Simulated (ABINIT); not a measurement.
# BeTe (F-43m): changed settings of a GW run in ABINIT, part 2 of 2

What do changed inputs do to GW on BeTe (F-43m)?

ABINIT 10.8.3; PBE and many-body steps on it, plane waves. Known limits of the many-body steps: not at the basis limit; exchange with frozen shells missing; no spin-orbit coupling; coarse k mesh.

So far. Step 3 (Base): The gap on the mesh goes from 2.03 eV to 3.33 eV, a correction of +1.30 eV. Step 5 (Broadening of the poles): Against G0W0 in ABINIT (4×4×4 mesh, 94 bands, screening to 163.3 eV, Godby-Needs plasmon pole), the gap moves by +0.000 eV.

### Step 6. Fewer bands in the self-energy

Level of this step: G0W0 on PBE, plane waves, norm-conserving pseudopotentials (ABINIT).

Input file run.abi:

```
acell 3*1.0 Angstrom
rprim 
  -0.000000000000 2.831458787600 2.831458787600
  2.831458787600 0.000000000000 2.831458787600
  2.831458787600 2.831458787600 0.000000000000
ntypat 2
znucl 4 52
natom 2
typat 1 2
xred 
  0.000000000000 0.000000000000 0.000000000000
  0.750000000000 0.750000000000 0.750000000000
pp_dirpath "pseudos"
pseudos "Be.upf, Te.upf"
ecut 38
ngkpt 4 4 4
nshiftk 1
shiftk 0 0 0
kptopt 1
chksymbreak 0
istwfk *1
occopt 1
irdwfk 1
optdriver 4
nband 20
gwcalctyp 0
ecutsigx 38
symsigma 1
nkptgw 2
kptgw 
  0.0000000000 0.0000000000 0.0000000000
  0.5000000000 0.5000000000 0.0000000000
bdgw 
  8 13
  9 12
ecuteps 6
irdscr 1
ppmodel 1
indata_prefix "in"
outdata_prefix "out"
tmpdata_prefix "tmp"
```

On the command line:

```bash
$ OMP_NUM_THREADS=1 mpirun -n 8 abinit run.abi > log
```

Output:

```text
.Version 10.8.3 of ABINIT. v10.8.2 released Aug 2026.

 Symmetries : space group F-4 3 m (#216); Bravais cF (face-center cubic)
[... echo of the input left out ...]
== DATASET  1 ==================================================================
-   mpi_nproc: 8, omp_nthreads: 1 (-1 if OMP is not activated)

--- !DatasetInfo
iteration_state: {dtset: 1, }
dimensions: {natom: 2, nkpt: 8, mband: 20, nsppol: 1, nspinor: 1, nspden: 1, mpw: 3479, }
cutoff_energies: {ecut:  38.0, pawecutdg:  -1.0, }
electrons: {nelect:   2.00000000E+01, charge:   0.00000000E+00, occopt:   1.00000000E+00, tsmear:   1.00000000E-02, }

 SIGMA: Calculation of the GW corrections

 Based on a program developped by R.W. Godby, V. Olevano, G. Onida, and L. Reining.
 Incorporated in ABINIT by V. Olevano, G.-M. Rignanese, and M. Torrent.
.Using double precision arithmetic ; gwpc =  8

[... cell and pseudopotentials left out ...]
--------------------------------------------------------------------------------

 ==== K-mesh for the wavefunctions ====
 Number of points in the irreducible wedge :     8
[... list of points left out ...]
 Together with 24 symmetry operations and time-reversal symmetry
 yields    64 points in the full Brillouin Zone.

 ==== Q-mesh for screening function ====
 Number of points in the irreducible wedge :     8
[... list of points left out ...]
 Together with 24 symmetry operations and time-reversal symmetry
 yields    64 points in the full Brillouin Zone.

 vcoul_init : cutoff-mode = AUXILIARY_FUNCTION
 q-points for optical limit:   1
     1)      0.000010    0.000020    0.000030
 setmesh: FFT mesh size selected  =    45x   45x   45
          total number of points  =        91125

 Number of electrons calculated from density =   20.0000; Expected =   20.0000
[...]
number of omega for Sigma on real axis              0
 max omega for Sigma on real axis  [eV]           0.00
 zcut for avoiding poles [eV]                     0.10

 EPSILON^-1 parameters (SCR file):
 dimension of the eps^-1 matrix on file            181
 dimension of the eps^-1 matrix used               181
 number of plane-waves for wavefunctions          3479
 number of bands                                    94
 number of q-points in IBZ                           8
 number of frequencies                               2
 number of real frequencies                          1
 number of imag frequencies                          1

 matrix elements of self-energy operator (all in [eV])

 Perturbative Calculation

--- !SelfEnergy_ee
iteration_state: {dtset: 1, }
kpoint     : [   0.000,    0.000,    0.000, ]
spin       : 1
KS_gap     :    3.658
QP_gap     :    5.204
Delta_QP_KS:    1.546
data: !SigmaeeData |
     Band     E0 <VxcDFT>   SigX SigC(E0)      Z dSigC/dE  Sig(E)    E-E0       E
        8   3.976 -12.500 -15.274   2.482   0.814  -0.229 -12.738  -0.237   3.739
        9   3.976 -12.500 -15.274   2.482   0.814  -0.229 -12.738  -0.237   3.739
       10   3.976 -12.500 -15.274   2.482   0.814  -0.229 -12.738  -0.237   3.739
[...]
--- !SelfEnergy_ee
iteration_state: {dtset: 1, }
kpoint     : [   0.500,    0.500,    0.000, ]
spin       : 1
KS_gap     :    4.602
QP_gap     :    5.868
Delta_QP_KS:    1.266
data: !SigmaeeData |
     Band     E0 <VxcDFT>   SigX SigC(E0)      Z dSigC/dE  Sig(E)    E-E0       E
[...]
11   6.004  -8.738  -4.785  -2.988   0.824  -0.213  -7.942   0.796   6.800
       12   6.690  -9.543  -5.374  -2.947   0.819  -0.220  -8.542   1.001   7.691

== END DATASET(S) ==============================================================
================================================================================

 -outvars: echo values of variables after computation  --------
           etotal      0.0000000000E+00
            nband          20
             nkpt           8
          spgroup         216
 [... the other variables as echoed above ...]

 Calculation completed.
```

Wall time 2.6 s (8 MPI ranks of Arm Neoverse V2, shared host); peak memory 0.17 GiB.

This step gave:

```yaml
g0w0_gap_on_the_points_computed: 3.061 eV
starting_gap_on_the_mesh: 2.028 eV
k_of_the_valence_top: 0, 0, 0
k_of_the_conduction_bottom: 0.5, 0.5, 0
z_at_the_valence_top: 0.814
z_at_the_conduction_bottom: 0.824
least_direct_g0w0_gap_on_the_computed_points: 5.203 eV
```

### Step 7. Smaller part of the screening matrix

run.abi, as its differences from that of step 6:

```diff
@@ -24,3 +24,3 @@
 optdriver 4
-nband 20
+nband 94
 gwcalctyp 0
@@ -35,3 +35,3 @@
   9 12
-ecuteps 6
+ecuteps 1.5
 irdscr 1
```

Output:

```text
.Version 10.8.3 of ABINIT. v10.8.2 released Aug 2026.

 Symmetries : space group F-4 3 m (#216); Bravais cF (face-center cubic)
[... echo of the input left out ...]
== DATASET  1 ==================================================================
-   mpi_nproc: 8, omp_nthreads: 1 (-1 if OMP is not activated)

--- !DatasetInfo
iteration_state: {dtset: 1, }
dimensions: {natom: 2, nkpt: 8, mband: 94, nsppol: 1, nspinor: 1, nspden: 1, mpw: 3479, }
cutoff_energies: {ecut:  38.0, pawecutdg:  -1.0, }
electrons: {nelect:   2.00000000E+01, charge:   0.00000000E+00, occopt:   1.00000000E+00, tsmear:   1.00000000E-02, }

 SIGMA: Calculation of the GW corrections

 Based on a program developped by R.W. Godby, V. Olevano, G. Onida, and L. Reining.
 Incorporated in ABINIT by V. Olevano, G.-M. Rignanese, and M. Torrent.
.Using double precision arithmetic ; gwpc =  8

[... cell and pseudopotentials left out ...]
--------------------------------------------------------------------------------

 ==== K-mesh for the wavefunctions ====
 Number of points in the irreducible wedge :     8
[... list of points left out ...]
 Together with 24 symmetry operations and time-reversal symmetry
 yields    64 points in the full Brillouin Zone.

 ==== Q-mesh for screening function ====
 Number of points in the irreducible wedge :     8
[... list of points left out ...]
 Together with 24 symmetry operations and time-reversal symmetry
 yields    64 points in the full Brillouin Zone.

 vcoul_init : cutoff-mode = AUXILIARY_FUNCTION
 q-points for optical limit:   1
     1)      0.000010    0.000020    0.000030
 setmesh: FFT mesh size selected  =    45x   45x   45
          total number of points  =        91125

 Number of electrons calculated from density =   20.0000; Expected =   20.0000
[...]
number of omega for Sigma on real axis              0
 max omega for Sigma on real axis  [eV]           0.00
 zcut for avoiding poles [eV]                     0.10

 EPSILON^-1 parameters (SCR file):
 dimension of the eps^-1 matrix on file            181
 dimension of the eps^-1 matrix used                27
 number of plane-waves for wavefunctions          3479
 number of bands                                    94
 number of q-points in IBZ                           8
 number of frequencies                               2
 number of real frequencies                          1
 number of imag frequencies                          1

 matrix elements of self-energy operator (all in [eV])

 Perturbative Calculation

--- !SelfEnergy_ee
iteration_state: {dtset: 1, }
kpoint     : [   0.000,    0.000,    0.000, ]
spin       : 1
KS_gap     :    3.658
QP_gap     :    5.115
Delta_QP_KS:    1.458
data: !SigmaeeData |
     Band     E0 <VxcDFT>   SigX SigC(E0)      Z dSigC/dE  Sig(E)    E-E0       E
        8   3.976 -12.500 -15.274   1.750   0.811  -0.233 -13.331  -0.831   3.145
        9   3.976 -12.500 -15.274   1.750   0.811  -0.233 -13.331  -0.831   3.145
       10   3.976 -12.500 -15.274   1.750   0.811  -0.233 -13.331  -0.831   3.145
[...]
--- !SelfEnergy_ee
iteration_state: {dtset: 1, }
kpoint     : [   0.500,    0.500,    0.000, ]
spin       : 1
KS_gap     :    4.602
QP_gap     :    5.712
Delta_QP_KS:    1.110
data: !SigmaeeData |
     Band     E0 <VxcDFT>   SigX SigC(E0)      Z dSigC/dE  Sig(E)    E-E0       E
[...]
11   6.004  -8.738  -4.785  -3.700   0.817  -0.224  -8.531   0.206   6.210
       12   6.690  -9.543  -5.374  -3.639   0.812  -0.231  -9.113   0.430   7.120

== END DATASET(S) ==============================================================
================================================================================

 -outvars: echo values of variables after computation  --------
           etotal      0.0000000000E+00
            nband          94
             nkpt           8
          spgroup         216
 [... the other variables as echoed above ...]

 Calculation completed.
```

Run time: 2.3 s. Hardware: 8 MPI ranks; peak memory 0.15 GiB.

This step gave:

| Item | Value |
| --- | --- |
| G0W0 gap on the points computed | 3.065 eV |
| starting gap on the mesh | 2.028 eV |
| k of the valence top | 0, 0, 0 |
| k of the conduction bottom | 0.5, 0.5, 0 |
| Z at the valence top | 0.811 |
| Z at the conduction bottom | 0.817 |
| least direct G0W0 gap on the computed points | 5.116 eV |

### Step 8. More bands than the file holds

run.abi, as its differences from that of step 7:

```diff
@@ -24,3 +24,3 @@
 optdriver 4
-nband 94
+nband 282
 gwcalctyp 0
@@ -35,3 +35,3 @@
   9 12
-ecuteps 1.5
+ecuteps 6
 irdscr 1
```

Output:

```text
.Version 10.8.3 of ABINIT. v10.8.2 released Aug 2026.

 Symmetries : space group F-4 3 m (#216); Bravais cF (face-center cubic)
================================================================================
 Values of the parameters that define the memory need of the present run
     intxc =       0    ionmov =       0      iscf =       7    lmnmax =       6
     lnmax =       6     mgfft =      45  mpssoang =       3    mqgrid =    3001
     natom =       2  nloc_mem =       1    nspden =       1   nspinor =       1
    nsppol =       1      nsym =      24    n1xccc =    2501    ntypat =       2
    occopt =       1   xclevel =       2
-    mband =         282        mffmem =           1         mkmem =           1
       mpw =        3479          nfft =       91125          nkpt =           8
================================================================================
  Rough estimation (10% accuracy) of disk space for files :
================================================================================

--------------------------------------------------------------------------------
------------- Echo of variables that govern the present computation ------------
--------------------------------------------------------------------------------
 -outvars: echo values of preprocessed input variables --------
            acell      1.8897261259E+00  1.8897261259E+00  1.8897261259E+00 Bohr

             bdgw           8      13       9      12
      chksymbreak           0
             ecut      3.80000000E+01 Hartree
          ecuteps      6.00000000E+00 Hartree
         ecutsigx      3.80000000E+01 Hartree
          ecutwfn      3.80000000E+01 Hartree
-          fftalg         312
           irdscr           1
           irdwfk           1

[...]
SIGMA: Calculation of the GW corrections

 Based on a program developped by R.W. Godby, V. Olevano, G. Onida, and L. Reining.
 Incorporated in ABINIT by V. Olevano, G.-M. Rignanese, and M. Torrent.
.Using double precision arithmetic ; gwpc =  8

 Real(R)+Recip(G) space primitive vectors, cartesian coordinates (Bohr,Bohr^-1):
 R(1)=  0.0000000  5.3506816  5.3506816  G(1)= -0.0934460  0.0934460  0.0934460
 R(2)=  5.3506816  0.0000000  5.3506816  G(2)=  0.0934460 -0.0934460  0.0934460
 R(3)=  5.3506816  5.3506816  0.0000000  G(3)=  0.0934460  0.0934460 -0.0934460
 Unit cell volume ucvol=  3.0637783E+02 bohr^3
 Angles (23,13,12)=  6.00000000E+01  6.00000000E+01  6.00000000E+01 degrees

--- Pseudopotential description ------------------------------------------------
- Be Generated using ONCVPSP code by D. R. Hamann
-  4.00000   4.00000  171031                  znucl, zion, pspdat
12 -101130 1 -1 1358                          pspcod,pspxc,lmax,lloc,mmax
     nproj     2     2     0
  pspatm : epsatm=    3.09777737
         --- l  ekb(1:nproj) -->
[...]
pspatm: atomic psp has been read  and splines computed

- Te Generated using ONCVPSP code by D. R. Hamann
- 52.00000  16.00000  171031                  znucl, zion, pspdat
12 -101130 2 -1 1294                          pspcod,pspxc,lmax,lloc,mmax
     nproj     2     2     2
  pspatm : epsatm=   36.72599971
         --- l  ekb(1:nproj) -->
[...]
1    5.734664    1.068640
             2   -5.988876   -1.858037
 pspatm: atomic psp has been read  and splines computed

   7.96475542E+02                                ecore*ucvol(ha*bohr**3)
--------------------------------------------------------------------------------

--- !ERROR
message: |
    Number of bands stored WFK file is less than required.
    WFK mband: 102, self-energy nband: 282

--- !ERROR
message: |
    Number of bands stored WFK file is less than required.
    WFK mband: 102, self-energy nband: 282

--- from the log ---
Number of bands stored WFK file is less than required.
    WFK mband: 102, self-energy nband: 282
```

It took 1.6 s on 8 MPI ranks; peak memory 0.06 GiB.

The run stopped with an error after 1.6 s.

The program's words: Number of bands stored WFK file is less than required. WFK mband: 102, self-energy nband: 282

The fault put into this input: more bands than the file holds.

### Step 9. Exchange cutoff of one hartree

run.abi, as its differences from that of step 8:

```diff
@@ -24,5 +24,5 @@
 optdriver 4
-nband 282
+nband 94
 gwcalctyp 0
-ecutsigx 38
+ecutsigx 1
 symsigma 1
```

Output:

```text
.Version 10.8.3 of ABINIT. v10.8.2 released Aug 2026.

 Symmetries : space group F-4 3 m (#216); Bravais cF (face-center cubic)
[... echo of the input left out ...]
== DATASET  1 ==================================================================
-   mpi_nproc: 8, omp_nthreads: 1 (-1 if OMP is not activated)

--- !DatasetInfo
iteration_state: {dtset: 1, }
dimensions: {natom: 2, nkpt: 8, mband: 94, nsppol: 1, nspinor: 1, nspden: 1, mpw: 3479, }
cutoff_energies: {ecut:  38.0, pawecutdg:  -1.0, }
electrons: {nelect:   2.00000000E+01, charge:   0.00000000E+00, occopt:   1.00000000E+00, tsmear:   1.00000000E-02, }

 SIGMA: Calculation of the GW corrections

 Based on a program developped by R.W. Godby, V. Olevano, G. Onida, and L. Reining.
 Incorporated in ABINIT by V. Olevano, G.-M. Rignanese, and M. Torrent.
.Using double precision arithmetic ; gwpc =  8

[... cell and pseudopotentials left out ...]
--------------------------------------------------------------------------------

 ==== K-mesh for the wavefunctions ====
 Number of points in the irreducible wedge :     8
[... list of points left out ...]
 Together with 24 symmetry operations and time-reversal symmetry
 yields    64 points in the full Brillouin Zone.

 ==== Q-mesh for screening function ====
 Number of points in the irreducible wedge :     8
[... list of points left out ...]
 Together with 24 symmetry operations and time-reversal symmetry
 yields    64 points in the full Brillouin Zone.

 vcoul_init : cutoff-mode = AUXILIARY_FUNCTION
 q-points for optical limit:   1
     1)      0.000010    0.000020    0.000030
 setmesh: FFT mesh size selected  =    24x   24x   24
          total number of points  =        13824

 Number of electrons calculated from density =   20.0000; Expected =   20.0000
[...]
number of omega for Sigma on real axis              0
 max omega for Sigma on real axis  [eV]           0.00
 zcut for avoiding poles [eV]                     0.10

 EPSILON^-1 parameters (SCR file):
 dimension of the eps^-1 matrix on file            181
 dimension of the eps^-1 matrix used                15
 number of plane-waves for wavefunctions          3479
 number of bands                                    94
 number of q-points in IBZ                           8
 number of frequencies                               2
 number of real frequencies                          1
 number of imag frequencies                          1

 matrix elements of self-energy operator (all in [eV])

 Perturbative Calculation

--- !SelfEnergy_ee
iteration_state: {dtset: 1, }
kpoint     : [   0.000,    0.000,    0.000, ]
spin       : 1
KS_gap     :    3.658
QP_gap     :    4.073
Delta_QP_KS:    0.415
data: !SigmaeeData |
     Band     E0 <VxcDFT>   SigX SigC(E0)      Z dSigC/dE  Sig(E)    E-E0       E
        8   3.976 -12.500 -12.479   1.871   0.817  -0.224 -10.955   1.545   5.521
        9   3.976 -12.500 -12.479   1.871   0.817  -0.224 -10.955   1.545   5.521
       10   3.976 -12.500 -12.479   1.871   0.817  -0.224 -10.955   1.545   5.521
[...]
--- !SelfEnergy_ee
iteration_state: {dtset: 1, }
kpoint     : [   0.500,    0.500,    0.000, ]
spin       : 1
KS_gap     :    4.602
QP_gap     :    5.138
Delta_QP_KS:    0.536
data: !SigmaeeData |
     Band     E0 <VxcDFT>   SigX SigC(E0)      Z dSigC/dE  Sig(E)    E-E0       E
[...]
11   6.004  -8.738  -3.634  -3.588   0.820  -0.220  -7.495   1.243   7.246
       12   6.690  -9.543  -4.103  -3.491   0.816  -0.225  -7.952   1.591   8.281

== END DATASET(S) ==============================================================
================================================================================

 -outvars: echo values of variables after computation  --------
           etotal      0.0000000000E+00
            nband          94
             nkpt           8
          spgroup         216
 [... the other variables as echoed above ...]

 Calculation completed.
```

Run time: 2.1 s. Hardware: 8 MPI ranks; peak memory 0.11 GiB.

The run ended normally, though the input holds a fault or crude settings.

The fault put into this input: exchange cutoff of one hartree. It printed a gap of 1.73 eV, an artefact of the input.

### Step 10. Side by side

Times are wall times on 8 MPI ranks of Arm Neoverse V2, shared host, good to a factor of about two. A run's time includes the screening step that it read.

| run | mesh | bands | screening cutoff (eV) | DFT gap (eV) | gap on the mesh (eV) | direct (eV) | ε∞ used | time |
| --- | --- | --- | --- | --- | --- | --- | --- | --- |
| base | 4×4×4 | 94 | 163.3 | 2.028 | 3.329 | 5.254 | 8.97 | 14 s |
| scissors in G | 4×4×4 | 94 | 163.3 | 2.028 | 3.384 | 5.315 | 8.97 | 14 s |
| broadening of the poles | 4×4×4 | 94 | 163.3 | 2.028 | 3.329 | 5.253 | 8.97 | 14 s |
| fewer bands in the self-energy | 4×4×4 | 20 | 163.3 | 2.028 | 3.061 | 5.203 | 8.97 | 12 s |
| smaller part of the screening matrix | 4×4×4 | 94 | 40.8 | 2.028 | 3.065 | 5.116 | 8.97 | 12 s |

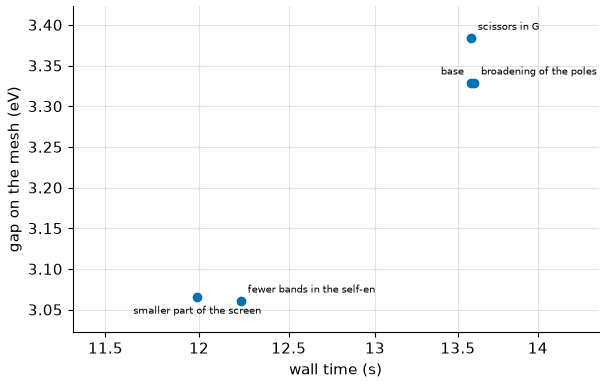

Result against wall time.

### Step 11. What came out

* base: 3.329 eV
* scissors in G: 3.384 eV
* broadening of the poles: 3.329 eV
* fewer bands in the self-energy: 3.061 eV
* smaller part of the screening matrix: 3.065 eV
* known limits: not at the basis limit; exchange with frozen shells missing; no spin-orbit coupling; coarse k mesh

What this shows: Scissors in G: +0.055 eV against base (keys changed: mbpt_sciss). Broadening of the poles: no change against base (keys changed: zcut). Fewer bands in the self-energy: −0.268 eV against base (keys changed: nband). Smaller part of the screening matrix: −0.264 eV against base (keys changed: ecuteps). Bands and cutoff are finite, so the gap is not at the basis limit. The miss can reach some tenths of an eV and take either sign; the mesh is an error of its own. In the G0W0 runs levels were corrected at 2 k points alone, so a gap called «on the mesh» is the least over those, and an edge elsewhere would be missed. The 4×4×4 mesh is coarse for this cell, which bears on the long-range parts of exchange and screening. The norm-conserving file of at least one element keeps a d shell over frozen s and p shells of the same row. Exchange with those shells is missing from the self-energy, an error of 0.3 to 0.9 eV in cases checked, whose sign depends on which edge lies on those atoms. The many-body steps are scalar-relativistic: spin-orbit coupling is not in them.

[Paths, hosts, dates, memory and timing lines, banners, echoed tables and standing remarks are left out of the program output.]

[Logs are printed without paths, hosts, clocks, repeated set-up lines and the standing remarks that a program may print on its own settings, such as how far it seeks lower states.]

[Runs of the session that timed out or met a known fault of the program may be left out.]

[Hosts, paths, dates, database ids (printed as entryN), source tags and the programs' standing remarks are cut or masked in the printed files.]

[G0W0 gaps are taken among the corrected bands and points alone; a level outside them can change the order at an edge.]

[Where the unnamed code stands beside ABINIT at settings called matched, ABINIT's density can come from a denser mesh and the files from another edition; pairs whose starting gaps differed by over 0.03 eV were left out, so agreement reads better than it is.]
